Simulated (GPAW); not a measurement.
# LaS: near-edge structure at the S K edge

LaS (space group Fm3̄m, No. 225), with a = 5.854 Å. The nearest neighbours of the S atom in question are six La at 2.93 Å. GPAW gave the spectrum, with LDA and dipole transitions into the empty bands. One of the 8 atoms of the repeated cell carries a core hole, and the excited electron sits in the lowest empty state. Each line is drawn as a Gaussian of 0.9 eV full width that widens to 3.5 eV at 25 eV.

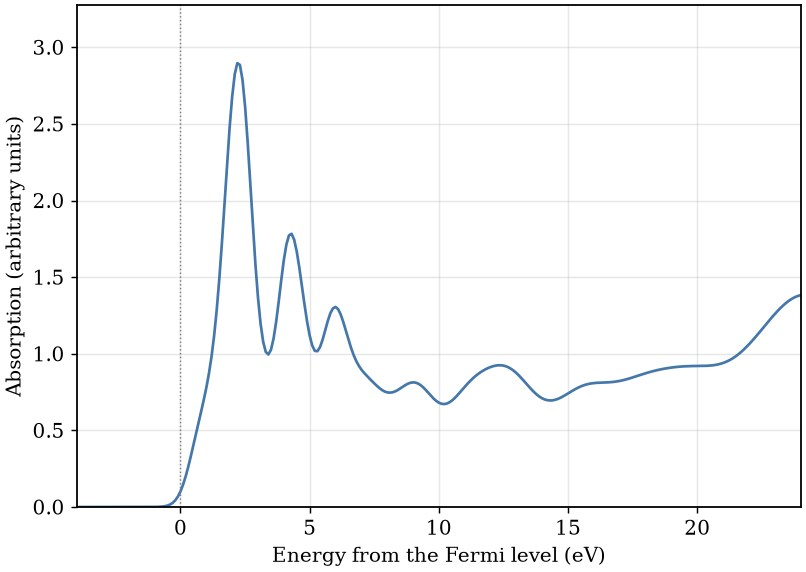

Since the electron starts in a 1s level, only empty states of p character at the S atom show. The curve peaks 2.2 eV above the Fermi level; further maxima stand at 4.3 eV, 6.0 eV, 9.0 eV and 12.4 eV. The cell is small for a core hole: its images are 5.9 Å away.

Values given without a source come from calculations.

Measured cost of the runs behind these results (GPAW, LDA, LaS, cutoff 430 eV), all on 2 MPI ranks of Arm Neoverse N1, shared host:

| run | atoms | k-mesh | spectrum's k-mesh | empty bands | core hole | wall time |
| --- | --- | --- | --- | --- | --- | --- |
| SCF | 2 | 7×7×7 | – | – | – | 14 s |
| core-level spectrum | 8 | 4×4×4 | 5×5×5 | 142 | XCH | 4.8 min |
